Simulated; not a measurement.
# How much light ZnSe reflects

Stilleite (ZnSe) in the cubic space group F4̄3m, a = 5.668 Å. The response was computed with PBE, for independent particles, on a mesh of 10 × 10 × 10 k-points with the bands interpolated in between, with Gaussian lines of 0.17 eV full width. The curve follows from the dielectric function.

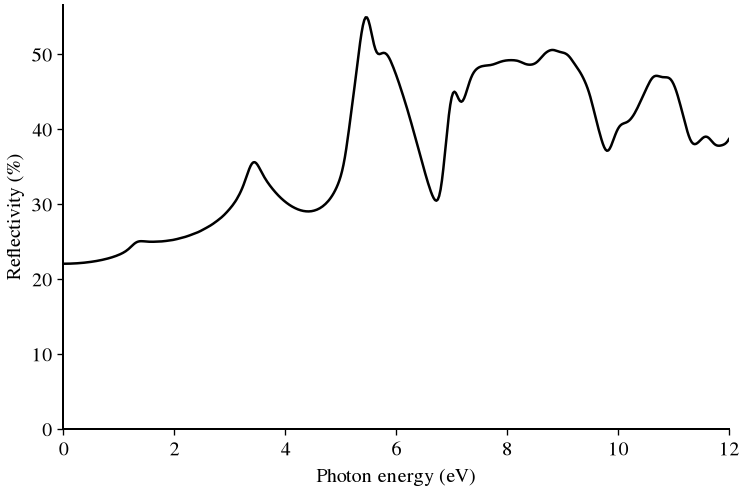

At normal incidence a surface in air reflects 22.0 % of light far below the gap, as long as the ions hold still. In the range shown reflectivity peaks at 5.5 eV with 55 %.

Excitons are missing, so measured absorption is stronger near its onset. Local fields are left out too. The gap of PBE is as a rule too small: direct transitions that show just above it here may need more energy in the real crystal.

Cost of the run (SCF, optical response and bands, PBE, ZnSe, 2 atoms, k-mesh 7×7×7, cutoff 420 eV, dense mesh 10×10×10): 9.3 s of wall time on 4 threads of Arm Neoverse V2, shared host.
